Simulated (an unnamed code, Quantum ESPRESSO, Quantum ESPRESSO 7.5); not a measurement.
# The work function of Be(0001), 6 layers, level by level

Wanted: work functions and the surface dipole of Be(0001), 6 layers at several levels, with their cost.

Program: Quantum ESPRESSO 7.5. Level of theory: plane-wave DFT, PBE, GBRV ultrasoft pseudopotentials (geometry and cross-check by the unnamed code with PAW datasets; geometry under PBE). Results are calculated unless marked as measured.

**Measured values to reproduce.**

“Anisotropic work function of elemental crystals” (2019, arxiv:1902.07811) quotes from earlier work for Be (polycrystalline sample, no single face): work function, loosely compared (polycrystalline sample, no single face) 4.98 eV.

### Step 1. Starting point

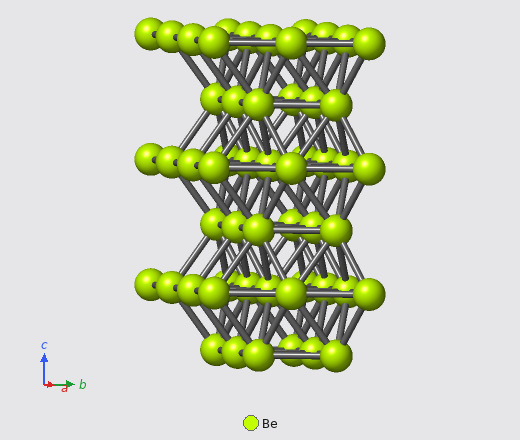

The starting structure, seen from the side, with the c axis up (beryllium green). 3×2×1 cells are drawn. Some periodic images of atoms are drawn too.

The cell holds 6 atoms: 6 Be. Its edges and angles: a = 2.290 Å, b = 2.290 Å, c = 24.971 Å, α = 90.0°, β = 90.0°, γ = 60.0°. It derives from Be. Vacuum lies along c.

Structure file:

```cif
data_structure
_symmetry_space_group_name_H-M 'P 1'
_symmetry_Int_Tables_number 1
_cell_length_a 2.2900
_cell_length_b 2.2900
_cell_length_c 24.9711
_cell_angle_alpha 90.000
_cell_angle_beta 90.000
_cell_angle_gamma 60.000
_cell_volume 113.41
loop_
_atom_site_label
_atom_site_type_symbol
_atom_site_fract_x
_atom_site_fract_y
_atom_site_fract_z
_atom_site_occupancy
Be1 Be 0.66667 0.66667 0.32037 1
Be2 Be 0.00000 0.00000 0.39222 1
Be3 Be 0.66667 0.66667 0.46407 1
Be4 Be 0.00000 0.00000 0.53593 1
Be5 Be 0.66667 0.66667 0.60778 1
Be6 Be 0.00000 0.00000 0.67963 1
```

### Step 2. Relaxation with the unnamed code

The geometry comes first, from a plane-wave PAW code, so that the later runs on this slab share one structure.

The input, input.yaml:

```yaml
crystal:
  lattice:
    - [2.29, 0.0, 0.0]
    - [1.145, 1.9831981747, 0.0]
    - [0.0, 0.0, 24.971075]
  atoms:
    - { symbol: Be, position: [0.6666666667, 0.6666666667, 0.3203706689] }
    - { symbol: Be, position: [0.0, 0.0, 0.3922224013] }
    - { symbol: Be, position: [0.6666666667, 0.6666666667, 0.4640741338] }
    - { symbol: Be, position: [0.0, 0.0, 0.5359258662] }
    - { symbol: Be, position: [0.6666666667, 0.6666666667, 0.6077775987] }
    - { symbol: Be, position: [0.0, 0.0, 0.6796293311] }
kpoints:
  mp_grid: { grid: [12, 12, 1] }
hamiltonian:
  xc: pbe
scf:
  occupations: { method: fermi_dirac, width: 0.1 }
  convergence: { dr2_threshold: 1.0e-08 }
efield:
  axis: 3
  dipole_correction: true
  ramp_position: 0.97
  ramp_width: 0.04
relax:
  f_tol: 0.01
  constraints: [{ sites: [2, 3] }]
output:
  write_potential: true
  write_density: true
  volumetric_format: npy
```

Started as:

```bash
dft run input.yaml --threads 2 --pin off --max-ram 4096MiB --backend cpu --events-out ev --progress --plain --runs-dir out
```

Numbers of over 12 decimals in the logs are rounded to 6 here.

Log:

```text
Engine: dft, aarch64-unknown-linux-gnu
Pseudopotentials: kind: paw
Pseudopotential: Be, paw, valence charge 2, recommended cutoff 420 eV (normal), Be.paw
Functional definition: PBE
  parameter kappa = 0.804
  parameter beta = 0.066725
  exchange = pbe_x(kappa = kappa, mu = beta*pi^2/3)
  correlation = pbe_c(beta = beta)
Crystal: 6 atoms, lattice volume = 113.407 Å³
Basis set: ecut = 420 eV, 2207 PW (Γ), exchange–correlation on 32×32×360 points (8 copies of the dense FFT grid, shifted against one another)
Bands: 12, of which v1, the nominal top of the filled ones, is band 6 counted from 1 (5 counted from 0)
Symmetry: 6 space group operations
k-points: 19 of 144 (time reversal used)
Non-local potential: Be, projectors of the file, l = 0: 2, l = 1: 2, l = 2: 1
PAW form: soft (Blöchl's): semilocal exchange-correlation on the pseudo side does not see the compensation charge
PAW one-centre angular grid: Be, 110 points (default); XC on 64 Gauss nodes
Initial density: superposition of atomic densities (neutral atoms: chi_scale 0, normalization atom), corrected by the library's trained network
Initial wavefunctions: pseudopotential atomic-orbital guess
Functional: x = pbe(κ = 0.804, μ = 0.219515), c = pbe(β = 0.066725)
SCF iter   1: F=—  HF=-555.557496 eV  |F-HF|=—  |Δ(HF+E_count)|=         —  Δρ=1.99e-3  dr2=2.42e-2  ethr=1.77e-3  p=-0.000 e·Å  D=-4.04e-5 V/Å  ΔV_dip=0.00 eV  dr2_dipole=2.14e-6  V_vac-E_F(+/−)=5.57/5.57 eV  ⟨swp⟩=10.1  Hψ=2469  notcnv=0  defer=6
efield: sawtooth ramp at fractional position 0.9700 (set: `efield.ramp_position`, or a place that a band, a saddle search or an elastic batch's reference lends), width 0.0400; the density the first Hamiltonian is built on has a dipole p = -0.000 e·Å; the dipole correction subtracts the counter field D = -4.04e-5 V/Å, which shifts the + side's vacuum level by +0.00 eV against the − side's; the planar-averaged density in the ramp window peaks in size at 1.2e-5 e/Å³
preconditioner: auto → LDOS  [insulator: Δε(μ)=0.541 eV  Ē_g=8.527 eV  σ=0.100 eV  W_gap=0.54  n_scr=14 (ndim 8)  ℏωp=12.1 eV  f_vac=0.472  D(μ)=1.79/eV (n_scr^D=12)  ε∞_Penn≈3.0  β→1.0]
SCF iter   2: F=—  HF=-555.556801 eV  |F-HF|=—  |Δ(HF+E_count)|=   6.96e-4  Δρ=8.55e-4  dr2=4.08e-3  ethr=2.02e-4  p=-0.000 e·Å  D=-2.25e-5 V/Å  ΔV_dip=0.00 eV  dr2_dipole=3.43e-8  V_vac-E_F(+/−)=5.43/5.43 eV  ⟨swp⟩=1.7  Hψ=426  notcnv=0  defer=10
SCF iter   3: F=—  HF=-555.556512 eV  |F-HF|=—  |Δ(HF+E_count)|=   2.88e-4  Δρ=4.91e-4  dr2=1.09e-3  ethr=3.40e-5  p=0.000 e·Å  D=3.21e-5 V/Å  ΔV_dip=-0.00 eV  dr2_dipole=7.20e-9  V_vac-E_F(+/−)=5.40/5.40 eV  ⟨swp⟩=2.6  Hψ=341  notcnv=0  defer=10
SCF iter   4: F=—  HF=-555.556265 eV  |F-HF|=—  |Δ(HF+E_count)|=   2.47e-4  Δρ=1.08e-4  dr2=5.80e-5  ethr=9.09e-6  p=0.000 e·Å  D=1.36e-6 V/Å  ΔV_dip=-0.00 eV  dr2_dipole=1.66e-12  V_vac-E_F(+/−)=5.39/5.39 eV  ⟨swp⟩=2.6  Hψ=326  notcnv=0  defer=10
SCF iter   5: F=—  HF=-555.556397 eV  |F-HF|=—  |Δ(HF+E_count)|=   1.32e-4  Δρ=2.84e-5  dr2=1.92e-6  ethr=4.83e-7  p=0.000 e·Å  D=1.11e-6 V/Å  ΔV_dip=-0.00 eV  dr2_dipole=6.12e-9  V_vac-E_F(+/−)=5.40/5.40 eV  ⟨swp⟩=2.4  Hψ=351  notcnv=0  defer=10
SCF iter   6: F=—  HF=-555.556399 eV  |F-HF|=—  |Δ(HF+E_count)|=   1.45e-6  Δρ=6.09e-6  dr2=4.84e-8  ethr=1.60e-8  p=0.000 e·Å  D=6.58e-7 V/Å  ΔV_dip=-0.00 eV  dr2_dipole=1.16e-9  V_vac-E_F(+/−)=5.40/5.40 eV  ⟨swp⟩=2.3  Hψ=316  notcnv=0  defer=10
SCF iter   7: F=-555.556399 eV  HF=-555.556399 eV  |F-HF|=7.43e-10  |Δ(HF+E_count)|=   1.76e-7  Δρ=1.11e-6  dr2=4.25e-9  ethr=8.33e-11  p=-0.000 e·Å  D=-2.66e-7 V/Å  ΔV_dip=0.00 eV  dr2_dipole=2.95e-12  V_vac-E_F(+/−)=5.40/5.40 eV  ⟨swp⟩=10.2  Hψ=1384  notcnv=0
SCF 1 converged in 7 iterations: F = -555.556399 eV  dr2 = 4.25e-9
  greatest PAW one-centre occupation: 0.364 electrons in one spin orbital (limit 2), on the Be atom at site 1 (counted from 0), in its partial waves of l = 0
relax step   1: F+E_penalty+E_count = -555.55639910 eV  Δ(F+E_penalty+E_count) = +0.000e0 eV  max|allowed force component| = 1.268e-1 eV/Å  Δτ_max = 0.0000 Å  (7 SCF iters, accepted)
Initial density: handed on by an earlier stage of this run
Initial wavefunctions: those handed on with the density
iter 1 solved again at ethr=2.76e-5 eV; its pass at ethr=3.10e-3 eV (dr2=3.31e-3 eV) is discarded
SCF iter   1: F=—  HF=-555.559353 eV  |F-HF|=—  |Δ(HF+E_count)|=         —  Δρ=8.15e-4  dr2=3.20e-3  ethr=2.76e-5  p=-0.000 e·Å  D=-2.67e-7 V/Å  ΔV_dip=0.00 eV  dr2_dipole=1.00e-9  V_vac-E_F(+/−)=5.39/5.39 eV  ⟨swp⟩=2.2  Hψ=1079  notcnv=0  defer=14
efield: sawtooth ramp at fractional position 0.9700 (set: `efield.ramp_position`, or a place that a band, a saddle search or an elastic batch's reference lends), width 0.0400; the density the first Hamiltonian is built on has a dipole p = -0.000 e·Å; the dipole correction subtracts the counter field D = -2.67e-7 V/Å, which shifts the + side's vacuum level by +0.00 eV against the − side's; the planar-averaged density in the ramp window peaks in size at 8.3e-8 e/Å³
preconditioner: auto → LDOS  [insulator: Δε(μ)=0.520 eV  Ē_g=8.529 eV  σ=0.100 eV  W_gap=0.52  n_scr=14 (ndim 8)  ℏωp=12.1 eV  f_vac=0.461  D(μ)=1.80/eV (n_scr^D=12)  ε∞_Penn≈3.0  β→1.0]
SCF iter   2: F=—  HF=-555.558833 eV  |F-HF|=—  |Δ(HF+E_count)|=   5.19e-4  Δρ=5.47e-4  dr2=8.82e-4  ethr=2.67e-5  p=-0.000 e·Å  D=-4.95e-5 V/Å  ΔV_dip=0.00 eV  dr2_dipole=1.68e-7  V_vac-E_F(+/−)=5.41/5.41 eV  ⟨swp⟩=2.5  Hψ=337  notcnv=0  defer=14
SCF iter   3: F=—  HF=-555.558622 eV  |F-HF|=—  |Δ(HF+E_count)|=   2.12e-4  Δρ=1.07e-4  dr2=2.61e-5  ethr=7.35e-6  p=0.000 e·Å  D=3.57e-6 V/Å  ΔV_dip=-0.00 eV  dr2_dipole=6.46e-9  V_vac-E_F(+/−)=5.40/5.40 eV  ⟨swp⟩=2.5  Hψ=340  notcnv=0  defer=14
SCF iter   4: F=—  HF=-555.558754 eV  |F-HF|=—  |Δ(HF+E_count)|=   1.32e-4  Δρ=3.23e-5  dr2=4.24e-6  ethr=2.18e-7  p=-0.000 e·Å  D=-1.97e-6 V/Å  ΔV_dip=0.00 eV  dr2_dipole=5.59e-10  V_vac-E_F(+/−)=5.39/5.39 eV  ⟨swp⟩=2.6  Hψ=368  notcnv=0  defer=14
SCF iter   5: F=—  HF=-555.558753 eV  |F-HF|=—  |Δ(HF+E_count)|=   9.27e-7  Δρ=7.07e-6  dr2=1.67e-7  ethr=3.53e-8  p=-0.000 e·Å  D=-2.32e-7 V/Å  ΔV_dip=0.00 eV  dr2_dipole=2.73e-11  V_vac-E_F(+/−)=5.39/5.39 eV  ⟨swp⟩=2.3  Hψ=307  notcnv=0  defer=14
SCF iter   6: F=-555.558753 eV  HF=-555.558753 eV  |F-HF|=3.86e-9  |Δ(HF+E_count)|=   2.34e-7  Δρ=1.14e-6  dr2=8.61e-9  ethr=8.33e-11  p=0.000 e·Å  D=9.20e-7 V/Å  ΔV_dip=-0.00 eV  dr2_dipole=2.09e-12  V_vac-E_F(+/−)=5.39/5.39 eV  ⟨swp⟩=8.6  Hψ=1498  notcnv=0
SCF 2 converged in 6 iterations: F = -555.558753 eV  dr2 = 8.61e-9
  greatest PAW one-centre occupation: 0.363 electrons in one spin orbital (limit 2), on the Be atom at site 4 (counted from 0), in its partial waves of l = 0
relax step   2: F+E_penalty+E_count = -555.55875317 eV  Δ(F+E_penalty+E_count) = -2.354e-3 eV  max|allowed force component| = 5.792e-2 eV/Å  Δτ_max = 0.0100 Å  (6 SCF iters, accepted)
SCF iter   1: F=—  HF=-555.560119 eV  |F-HF|=—  |Δ(HF+E_count)|=         —  Δρ=8.24e-4  dr2=3.18e-3  ethr=3.32e-4  p=0.000 e·Å  D=9.18e-7 V/Å  ΔV_dip=-0.00 eV  dr2_dipole=3.20e-10  V_vac-E_F(+/−)=5.38/5.38 eV  ⟨swp⟩=2.9  Hψ=784  notcnv=0  defer=14
efield: sawtooth ramp at fractional position 0.9700 (set: `efield.ramp_position`, or a place that a band, a saddle search or an elastic batch's reference lends), width 0.0400; the density the first Hamiltonian is built on has a dipole p = 0.000 e·Å; the dipole correction subtracts the counter field D = 9.18e-7 V/Å, which shifts the + side's vacuum level by -0.00 eV against the − side's; the planar-averaged density in the ramp window peaks in size at 7.5e-8 e/Å³
preconditioner: auto → LDOS  [insulator: Δε(μ)=0.512 eV  Ē_g=8.517 eV  σ=0.100 eV  W_gap=0.53  n_scr=14 (ndim 8)  ℏωp=12.1 eV  f_vac=0.461  D(μ)=1.80/eV (n_scr^D=12)  ε∞_Penn≈3.0  β→1.0]
SCF iter   2: F=—  HF=-555.559541 eV  |F-HF|=—  |Δ(HF+E_count)|=   5.79e-4  Δρ=5.31e-4  dr2=8.53e-4  ethr=2.65e-5  p=-0.000 e·Å  D=-5.55e-5 V/Å  ΔV_dip=0.00 eV  dr2_dipole=2.21e-7  V_vac-E_F(+/−)=5.41/5.41 eV  ⟨swp⟩=2.6  Hψ=518  notcnv=0  defer=14
SCF iter   3: F=—  HF=-555.559357 eV  |F-HF|=—  |Δ(HF+E_count)|=   1.84e-4  Δρ=1.06e-4  dr2=3.35e-5  ethr=7.11e-6  p=0.000 e·Å  D=7.89e-6 V/Å  ΔV_dip=-0.00 eV  dr2_dipole=1.31e-8  V_vac-E_F(+/−)=5.39/5.39 eV  ⟨swp⟩=2.6  Hψ=345  notcnv=0  defer=14
SCF iter   4: F=—  HF=-555.559489 eV  |F-HF|=—  |Δ(HF+E_count)|=   1.33e-4  Δρ=3.88e-5  dr2=7.76e-6  ethr=2.79e-7  p=-0.000 e·Å  D=-1.69e-6 V/Å  ΔV_dip=0.00 eV  dr2_dipole=1.29e-9  V_vac-E_F(+/−)=5.39/5.39 eV  ⟨swp⟩=2.5  Hψ=365  notcnv=0  defer=14
SCF iter   5: F=—  HF=-555.559488 eV  |F-HF|=—  |Δ(HF+E_count)|=   1.14e-6  Δρ=8.14e-6  dr2=4.36e-7  ethr=6.47e-8  p=0.000 e·Å  D=7.17e-8 V/Å  ΔV_dip=-0.00 eV  dr2_dipole=8.19e-11  V_vac-E_F(+/−)=5.39/5.39 eV  ⟨swp⟩=2.3  Hψ=312  notcnv=0  defer=14
SCF iter   6: F=—  HF=-555.559488 eV  |F-HF|=—  |Δ(HF+E_count)|=   2.17e-7  Δρ=1.43e-6  dr2=2.52e-8  ethr=3.64e-9  p=0.000 e·Å  D=1.46e-6 V/Å  ΔV_dip=-0.00 eV  dr2_dipole=2.97e-12  V_vac-E_F(+/−)=5.39/5.39 eV  ⟨swp⟩=2.2  Hψ=307  notcnv=0  defer=14
SCF iter   7: F=-555.559488 eV  HF=-555.559488 eV  |F-HF|=1.85e-9  |Δ(HF+E_count)|=   4.13e-9  Δρ=3.44e-7  dr2=6.03e-10  ethr=8.33e-11  p=0.000 e·Å  D=1.13e-7 V/Å  ΔV_dip=-0.00 eV  dr2_dipole=1.54e-14  V_vac-E_F(+/−)=5.39/5.39 eV  ⟨swp⟩=9.2  Hψ=1276  notcnv=0
SCF 3 converged in 7 iterations: F = -555.559488 eV  dr2 = 6.03e-10
  greatest PAW one-centre occupation: 0.362 electrons in one spin orbital (limit 2), on the Be atom at site 1 (counted from 0), in its partial waves of l = 0
relax step   3: F+E_penalty+E_count = -555.55948829 eV  Δ(F+E_penalty+E_count) = -7.351e-4 eV  max|allowed force component| = 1.668e-3 eV/Å  Δτ_max = 0.0122 Å  (7 SCF iters, accepted)
NSCF: frozen V_eff on 19 k-points
the band table was solved once a step of the walk had ended and its energy, with any forces and stress, was formed, with the checks that follow a solve (2381 applications of the Hamiltonian). They found nothing against the state; the energy, forces and stress were not computed again (output.eigenvalues in the input reference)
SCF converged after 7 iterations
Free energy (F): -555.559488 eV
Harris-Foulkes:  -555.559488 eV  (|F-HF|=1.85e-9)
Internal energy: -555.503570 eV  (E = F + TS)
E sigma→0 (E₀):  -555.531529 eV
Entropy (-TS):   -0.055919 eV (-9.320 meV/atom)
Fermi energy:    0.096516 eV
Dipole field:    D = 0.000000 V/Å  (p = 0.000000 e·Å, saw-weighted, corrected)
Work function:   Φ+ = 5.3890 eV   Φ− = 5.3890 eV
Levels:          The Fermi level and band energies are counted from a zero that moves with the ramp; work functions are not
--- Per-component energies (eV) ---
  E_band       = -46.402995
  E_kinetic    = 118.943573
  E_local      = -3827.932478  (includes V_loc(G=0)·N_el)
  E_nonlocal   = 26.876250
  E_hartree    = 1882.505985
  E_xc         = -115.676668
  E_vxc        = -120.879141  (∫ρ·V_xc dr)
  E_paw        = -357.251173  (= ΣΔE_a)
  E_vpaw       = -8.423880  (= ΣTr[D̂ρ^β])
  E_aug_tail   = -0.000004  (compensation charges beyond the density's cutoff)
  E_efield     = 0.000000  (sawtooth field / dipole correction)
  E_vefield    = -0.000001  (∫n·V_field dr)
  E_ewald      = 1717.030945
  E_smearing   = -0.055919  (= −TS)
  E_closure    = 0.000000  (closes the sum)
  Σ components = -555.559488   (vs F -555.559488, Δ=0.00e0)
--- Forces (eV/Å), atoms counted from 1 ---
  atom   1  Be    -0.00000000    -0.00000000    -0.00103532
  atom   2  Be    -0.00000000     0.00000000     0.00166760
  atom   3  Be    -0.00000000    -0.00000000     0.02084589
  atom   4  Be    -0.00000000     0.00000000    -0.02091248
  atom   5  Be    -0.00000000    -0.00000000    -0.00153127
  atom   6  Be     0.00000000     0.00000000     0.00096272
  max |Σ_I F_I| component: 2.87e-6 eV/Å
--- Band table (eV; the first three rows and the last of 19) ---
  k-point 0: bands = [... 2 lower, -8.4147, -7.0050, -5.2847, -2.6071, -2.1248, 3.1213, 4.5900, 5.2754, ... 2 higher]
  k-point 1: bands = [... 2 lower, -8.2143, -6.8011, -5.0704, -2.3953, -1.8831, 3.2353, 4.8051, 5.5154, ... 2 higher]
  k-point 2: bands = [... 2 lower, -7.6152, -6.1940, -4.4364, -1.7759, -1.1608, 3.5421, 5.4028, 6.2291, ... 2 higher]
  k-point 18: bands = [... 2 lower, -0.4990, -0.4990, -0.2608, -0.2608, 0.7737, 0.9918, 0.9919, 2.3908, ... 2 higher]
--- Relaxed structure (3 steps of the walk, 3 accepted, 0 SCFs on fresh bases) ---
  F+E_penalty+E_count = -555.55948829 eV   max|allowed force component| = 1.668e-3 eV/Å
  atoms:
    - { symbol: Be, position: [0.666667, 0.666667, 0.319480] }
    - { symbol: Be, position: [0, 0, 0.392531] }
    - { symbol: Be, position: [0.666667, 0.666667, 0.4640741338] }
    - { symbol: Be, position: [0.0, 0.0, 0.5359258662] }
    - { symbol: Be, position: [0.666667, 0.666667, 0.607468] }
    - { symbol: Be, position: [0, 0, 0.680520] }
```

Wall time 11 s (2 threads of Arm Neoverse N1, shared host); peak memory 0.31 GiB.

The steps of the relaxation:

```csv
step,energy less that of the first step (eV),largest force component (eV/Å)
1,0.0000,0.1268
2,-0.0024,0.0579
3,-0.0031,0.0017
```

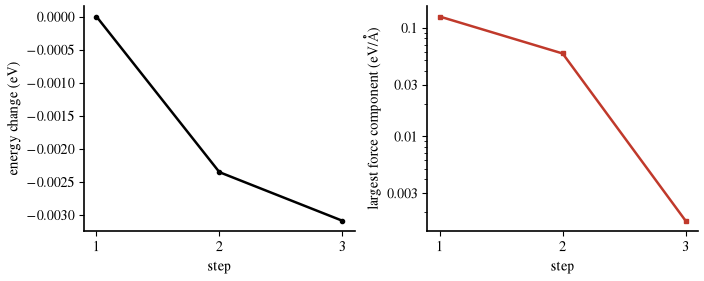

Energy and largest force along the relaxation.

The atoms that moved most (Å):

```csv
atom,dx,dy,dz,length
Be6,0.000,0.000,0.022,0.022
Be1,0.000,0.000,-0.022,0.022
Be5,0.000,0.000,-0.008,0.008
Be2,0.000,0.000,0.008,0.008
```

 Held were the atoms numbered 3 and 4; the forces quoted are those on the free ones.

This step gave:

```
free energy                     : -555.5595 eV
energy at zero smearing         : -555.5315 eV
smearing term TS                : 0.05592 eV
Fermi energy                    : 0.09652 eV
symmetry operations             : 6
work function of the upper face : 5.389 eV
work function of the lower face : 5.389 eV
dipole along the normal         : 2.10e-7 e·Å
```

(Part 1 of 5 ends here.)

[Logs are printed without paths, hosts, clocks, repeated set-up lines and the standing remarks that a program may print on its own settings, such as how far it seeks lower states.]

[Hosts, paths, dates, database ids (printed as entryN), source tags and the programs' standing remarks are cut or masked in the printed files.]

[Maps of the electrostatic potential energy from the unnamed code leave out the sawtooth potential of an applied field or a dipole correction, so their vacuum need not be flat; planar profiles and work functions include it.]
